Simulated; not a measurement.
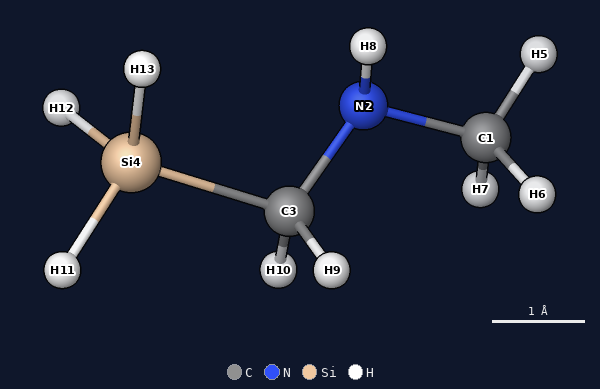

Fig. 1: The input geometry (ball-and-stick view, seen at a tilt; atoms are numbered from 1 in the order of the input). Bond lengths as drawn: C–H 1.09 to 1.11 Å, C–N 1.45 Å, C–Si 1.88 Å, H–N 1.01 Å and H–Si 1.49 Å.

**Molecular dynamics, with input and output: C₂H₉NSi (part 1 of 2)**

C₂H₉NSi, computed with RKS revPBE-d4/def2-SVP.

The geometry comes from this level: PBE0-D4/def2-TZVP. Figures and captions count atoms from 1; the log counts them from 0 in places.

### Input file
```yaml
crystal:
  periodic: [false, false, false]
  atoms:
    - {symbol: C, position_ang: [-0.859873, 1.830610, 0.144504]}
    - {symbol: N, position_ang: [-0.710239, 0.397507, 0.268998]}
    - {symbol: C, position_ang: [0.516095, -0.106581, -0.316154]}
    - {symbol: Si, position_ang: [0.632466, -1.975826, -0.126796]}
    - {symbol: H, position_ang: [-1.767677, 2.154918, 0.657547]}
    - {symbol: H, position_ang: [-0.007377, 2.402262, 0.548139]}
    - {symbol: H, position_ang: [-0.963260, 2.095207, -0.911486]}
    - {symbol: H, position_ang: [-0.766294, 0.128962, 1.242872]}
    - {symbol: H, position_ang: [1.429465, 0.371334, 0.084469]}
    - {symbol: H, position_ang: [0.510461, 0.115673, -1.390529]}
    - {symbol: H, position_ang: [1.971254, -2.450260, -0.571048]}
    - {symbol: H, position_ang: [-0.417918, -2.660320, -0.923183]}
    - {symbol: H, position_ang: [0.453199, -2.338385, 1.307566]}
basis:
  gaussian: {orbitals: def2-SVP}
hamiltonian: {xc: {name: revPBE}, dispersion: d4}
md: {timestep: 2 fs, n_steps: 50, ensemble: nve, temperature: 500, initial_velocities: maxwell_boltzmann, seed: 760}
```

Hardware: 4 threads of AMD EPYC, 23 GiB of memory available, shared host.

Command:
```bash
dft run in.yaml --threads 4 --pin off --events-out ev --progress --plain --max-ram 10444MiB
```

### Output
```
Functional definition: revPBE
  name "revPBE"
  cite "Zhang & Yang, Phys. Rev. Lett. 80, 890 (1998) doi:10.1103/PhysRevLett.80.890"
  cite "Perdew, Burke & Ernzerhof, Phys. Rev. Lett. 77, 3865 (1996) doi:10.1103/PhysRevLett.77.3865"
  parameter kappa = 1.245
  parameter beta = 0.06672455060314922
  exchange = pbe_x(kappa = kappa, mu = beta*pi^2/3)
  correlation = pbe_c(beta = beta)
1206 factors; their error is unknown
mean field evaluation 1: about -11570.6599 eV, gradient 6.0e1 eV
mean field evaluation 2: about -11549.2164 eV, gradient 1.1e2 eV
mean field evaluation 4: about -11579.7426 eV, gradient 8.1e0 eV
mean field evaluation 8: about -11579.8760 eV, gradient 1.5e-1 eV
mean field evaluation 16: about -11579.7987 eV, gradient 2.1e-4 eV
mean field -11579.79873171 eV, -425.5497543209 hartree, gradient 3.5e-5 eV, S^2 0.000000; 0 other end points of the search recorded, 0 dependent functions left out
the calculation of the forces begins
reference -11579.79877771 eV, -425.5497560114 hartree; 21, 21 occupied and 84, 84 virtual orbitals, 1206 factors
md step     0: t =     0.00 fs  T =   500.0 K  F+E_penalty+E_count = -11580.57142291 eV  E_kin = 0.710930 eV  conserved = -11579.86049292 eV  (27 SCF iters)
these checks for a lower state are left out or cut short: starts, cluster_reference, orbital_swaps, neighbouring_geometries, increment
1206 factors; their error is unknown
mean field -11579.54360817 eV, -425.5403787035 hartree, gradient 1.6e-5 eV, S^2 0.000000; 0 other end points of the search recorded, 0 dependent functions left out
the calculation of the forces begins
reference -11579.54365368 eV, -425.5403803761 hartree; 21, 21 occupied and 84, 84 virtual orbitals, 1206 factors
md step     1: t =     2.00 fs  T =   364.8 K  F+E_penalty+E_count = -11580.31595325 eV  E_kin = 0.518703 eV  conserved = -11579.79724991 eV  (28 SCF iters, 7 dispersion substeps)
[... from here on the SCF iterations and repeated set-up lines of each step are left out, up to the last step ...]
md step     2: t =     4.00 fs  T =   307.5 K  F+E_penalty+E_count = -11580.26398720 eV  E_kin = 0.437197 eV  conserved = -11579.82678998 eV  (28 SCF iters, 7 dispersion substeps)
md step     3: t =     6.00 fs  T =   276.6 K  F+E_penalty+E_count = -11580.21657202 eV  E_kin = 0.393305 eV  conserved = -11579.82326696 eV  (28 SCF iters, 7 dispersion substeps)
md step     4: t =     8.00 fs  T =   242.4 K  F+E_penalty+E_count = -11580.15673905 eV  E_kin = 0.344649 eV  conserved = -11579.81209008 eV  (28 SCF iters, 7 dispersion substeps)
md step     5: t =    10.00 fs  T =   274.6 K  F+E_penalty+E_count = -11580.21767812 eV  E_kin = 0.390429 eV  conserved = -11579.82724962 eV  (28 SCF iters, 7 dispersion substeps)
md step     6: t =    12.00 fs  T =   274.9 K  F+E_penalty+E_count = -11580.20712174 eV  E_kin = 0.390934 eV  conserved = -11579.81618738 eV  (28 SCF iters, 7 dispersion substeps)
md step     7: t =    14.00 fs  T =   303.0 K  F+E_penalty+E_count = -11580.27260806 eV  E_kin = 0.430880 eV  conserved = -11579.84172785 eV  (29 SCF iters, 7 dispersion substeps)
md step     8: t =    16.00 fs  T =   243.3 K  F+E_penalty+E_count = -11580.17386664 eV  E_kin = 0.345951 eV  conserved = -11579.82791524 eV  (28 SCF iters, 7 dispersion substeps)
md step     9: t =    18.00 fs  T =   153.5 K  F+E_penalty+E_count = -11580.01903023 eV  E_kin = 0.218234 eV  conserved = -11579.80079638 eV  (30 SCF iters, 7 dispersion substeps)
md step    10: t =    20.00 fs  T =   251.6 K  F+E_penalty+E_count = -11580.18692479 eV  E_kin = 0.357792 eV  conserved = -11579.82913302 eV  (28 SCF iters, 7 dispersion substeps)
md step    11: t =    22.00 fs  T =   311.5 K  F+E_penalty+E_count = -11580.28605750 eV  E_kin = 0.442861 eV  conserved = -11579.84319693 eV  (29 SCF iters, 7 dispersion substeps)
md step    12: t =    24.00 fs  T =   278.0 K  F+E_penalty+E_count = -11580.21528941 eV  E_kin = 0.395300 eV  conserved = -11579.81998953 eV  (28 SCF iters, 7 dispersion substeps)
md step    13: t =    26.00 fs  T =   251.6 K  F+E_penalty+E_count = -11580.18018236 eV  E_kin = 0.357739 eV  conserved = -11579.82244303 eV  (28 SCF iters, 7 dispersion substeps)
md step    14: t =    28.00 fs  T =   219.3 K  F+E_penalty+E_count = -11580.12081235 eV  E_kin = 0.311816 eV  conserved = -11579.80899683 eV  (28 SCF iters, 7 dispersion substeps)
md step    15: t =    30.00 fs  T =   277.8 K  F+E_penalty+E_count = -11580.22315267 eV  E_kin = 0.395039 eV  conserved = -11579.82811414 eV  (29 SCF iters, 7 dispersion substeps)
md step    16: t =    32.00 fs  T =   274.2 K  F+E_penalty+E_count = -11580.22419006 eV  E_kin = 0.389934 eV  conserved = -11579.83425560 eV  (28 SCF iters, 7 dispersion substeps)
md step    17: t =    34.00 fs  T =   260.7 K  F+E_penalty+E_count = -11580.16340196 eV  E_kin = 0.370690 eV  conserved = -11579.79271173 eV  (28 SCF iters, 7 dispersion substeps)
md step    18: t =    36.00 fs  T =   356.6 K  F+E_penalty+E_count = -11580.35798632 eV  E_kin = 0.507027 eV  conserved = -11579.85095889 eV  (28 SCF iters, 7 dispersion substeps)
md step    19: t =    38.00 fs  T =   253.7 K  F+E_penalty+E_count = -11580.17371141 eV  E_kin = 0.360719 eV  conserved = -11579.81299285 eV  (30 SCF iters, 7 dispersion substeps)
md step    20: t =    40.00 fs  T =   170.1 K  F+E_penalty+E_count = -11580.04256680 eV  E_kin = 0.241889 eV  conserved = -11579.80067790 eV  (28 SCF iters, 7 dispersion substeps)
md step    21: t =    42.00 fs  T =   216.2 K  F+E_penalty+E_count = -11580.14123884 eV  E_kin = 0.307459 eV  conserved = -11579.83377941 eV  (29 SCF iters, 7 dispersion substeps)
md step    22: t =    44.00 fs  T =   220.1 K  F+E_penalty+E_count = -11580.10668159 eV  E_kin = 0.313015 eV  conserved = -11579.79366699 eV  (28 SCF iters, 7 dispersion substeps)
md step    23: t =    46.00 fs  T =   279.2 K  F+E_penalty+E_count = -11580.25301245 eV  E_kin = 0.397001 eV  conserved = -11579.85601121 eV  (28 SCF iters, 7 dispersion substeps)
md step    24: t =    48.00 fs  T =   185.9 K  F+E_penalty+E_count = -11580.07335490 eV  E_kin = 0.264392 eV  conserved = -11579.80896258 eV  (28 SCF iters, 7 dispersion substeps)
md step    25: t =    50.00 fs  T =   159.9 K  F+E_penalty+E_count = -11580.03510930 eV  E_kin = 0.227363 eV  conserved = -11579.80774666 eV  (28 SCF iters, 7 dispersion substeps)
md step    26: t =    52.00 fs  T =   262.0 K  F+E_penalty+E_count = -11580.21106099 eV  E_kin = 0.372549 eV  conserved = -11579.83851160 eV  (28 SCF iters, 7 dispersion substeps)
md step    27: t =    54.00 fs  T =   224.0 K  F+E_penalty+E_count = -11580.14378510 eV  E_kin = 0.318498 eV  conserved = -11579.82528738 eV  (29 SCF iters, 7 dispersion substeps)
md step    28: t =    56.00 fs  T =   203.3 K  F+E_penalty+E_count = -11580.10383213 eV  E_kin = 0.289068 eV  conserved = -11579.81476460 eV  (28 SCF iters, 7 dispersion substeps)
md step    29: t =    58.00 fs  T =   282.6 K  F+E_penalty+E_count = -11580.23446351 eV  E_kin = 0.401872 eV  conserved = -11579.83259183 eV  (29 SCF iters, 7 dispersion substeps)
md step    30: t =    60.00 fs  T =   267.6 K  F+E_penalty+E_count = -11580.20472447 eV  E_kin = 0.380494 eV  conserved = -11579.82423039 eV  (28 SCF iters, 7 dispersion substeps)
md step    31: t =    62.00 fs  T =   236.1 K  F+E_penalty+E_count = -11580.15087867 eV  E_kin = 0.335772 eV  conserved = -11579.81510697 eV  (29 SCF iters, 7 dispersion substeps)
md step    32: t =    64.00 fs  T =   240.4 K  F+E_penalty+E_count = -11580.17495183 eV  E_kin = 0.341849 eV  conserved = -11579.83310316 eV  (28 SCF iters, 7 dispersion substeps)
md step    33: t =    66.00 fs  T =   259.6 K  F+E_penalty+E_count = -11580.16823927 eV  E_kin = 0.369119 eV  conserved = -11579.79912022 eV  (28 SCF iters, 7 dispersion substeps)
md step    34: t =    68.00 fs  T =   345.3 K  F+E_penalty+E_count = -11580.33644971 eV  E_kin = 0.490952 eV  conserved = -11579.84549783 eV  (28 SCF iters, 7 dispersion substeps)
md step    35: t =    70.00 fs  T =   270.7 K  F+E_penalty+E_count = -11580.19922597 eV  E_kin = 0.384950 eV  conserved = -11579.81427641 eV  (28 SCF iters, 7 dispersion substeps)
md step    36: t =    72.00 fs  T =   217.6 K  F+E_penalty+E_count = -11580.11327422 eV  E_kin = 0.309343 eV  conserved = -11579.80393078 eV  (29 SCF iters, 7 dispersion substeps)
md step    37: t =    74.00 fs  T =   282.6 K  F+E_penalty+E_count = -11580.23528691 eV  E_kin = 0.401843 eV  conserved = -11579.83344361 eV  (28 SCF iters, 7 dispersion substeps)
md step    38: t =    76.00 fs  T =   266.9 K  F+E_penalty+E_count = -11580.19509937 eV  E_kin = 0.379491 eV  conserved = -11579.81560808 eV  (28 SCF iters, 7 dispersion substeps)
md step    39: t =    78.00 fs  T =   231.2 K  F+E_penalty+E_count = -11580.15411288 eV  E_kin = 0.328752 eV  conserved = -11579.82536084 eV  (28 SCF iters, 7 dispersion substeps)
md step    40: t =    80.00 fs  T =   254.3 K  F+E_penalty+E_count = -11580.18084480 eV  E_kin = 0.361636 eV  conserved = -11579.81920921 eV  (28 SCF iters, 7 dispersion substeps)
md step    41: t =    82.00 fs  T =   298.2 K  F+E_penalty+E_count = -11580.25541245 eV  E_kin = 0.424011 eV  conserved = -11579.83140112 eV  (29 SCF iters, 7 dispersion substeps)
md step    42: t =    84.00 fs  T =   284.2 K  F+E_penalty+E_count = -11580.22828109 eV  E_kin = 0.404045 eV  conserved = -11579.82423604 eV  (30 SCF iters, 7 dispersion substeps)
md step    43: t =    86.00 fs  T =   228.2 K  F+E_penalty+E_count = -11580.14291564 eV  E_kin = 0.324452 eV  conserved = -11579.81846391 eV  (29 SCF iters, 7 dispersion substeps)
md step    44: t =    88.00 fs  T =   248.9 K  F+E_penalty+E_count = -11580.17785611 eV  E_kin = 0.353943 eV  conserved = -11579.82391335 eV  (28 SCF iters, 7 dispersion substeps)
md step    45: t =    90.00 fs  T =   330.2 K  F+E_penalty+E_count = -11580.29920202 eV  E_kin = 0.469560 eV  conserved = -11579.82964191 eV  (28 SCF iters, 7 dispersion substeps)
md step    46: t =    92.00 fs  T =   327.2 K  F+E_penalty+E_count = -11580.29918429 eV  E_kin = 0.465215 eV  conserved = -11579.83396900 eV  (28 SCF iters, 7 dispersion substeps)
md step    47: t =    94.00 fs  T =   284.8 K  F+E_penalty+E_count = -11580.21682463 eV  E_kin = 0.404920 eV  conserved = -11579.81190476 eV  (28 SCF iters, 7 dispersion substeps)
md step    48: t =    96.00 fs  T =   297.6 K  F+E_penalty+E_count = -11580.25882227 eV  E_kin = 0.423134 eV  conserved = -11579.83568866 eV  (28 SCF iters, 7 dispersion substeps)
md step    49: t =    98.00 fs  T =   297.3 K  F+E_penalty+E_count = -11580.24996867 eV  E_kin = 0.422758 eV  conserved = -11579.82721076 eV  (28 SCF iters, 7 dispersion substeps)
these checks for a lower state are left out or cut short: starts, cluster_reference, orbital_swaps, neighbouring_geometries, increment
1206 factors; their error is unknown
mean field -11579.38089730 eV, -425.5343991895 hartree, gradient 1.4e-5 eV, S^2 0.000000; 0 other end points of the search recorded, 0 dependent functions left out
the calculation of the forces begins
reference -11579.38094224 eV, -425.5344008412 hartree; 21, 21 occupied and 84, 84 virtual orbitals, 1206 factors
1206 factors; their error is unknown
mean field evaluation 416: about -11579.2237 eV, gradient 1.1e1 eV
mean field -11579.38089730 eV, -425.5343991895 hartree, gradient 2.2e-5 eV, S^2 0.000000; 1 other end points of the search recorded, 0 dependent functions left out
the calculation of the forces begins
reference -11579.38094224 eV, -425.5344008412 hartree; 21, 21 occupied and 84, 84 virtual orbitals, 1206 factors
md step    50: t =   100.00 fs  T =   232.5 K  F+E_penalty+E_count = -11580.15582102 eV  E_kin = 0.330637 eV  conserved = -11579.82518355 eV  (29 SCF iters, 7 dispersion substeps)
```

The run behind this (13 atoms in its input) took 38 s of wall time on 4 threads of AMD EPYC 7B13. The machine was shared with other jobs. The program was a development build.
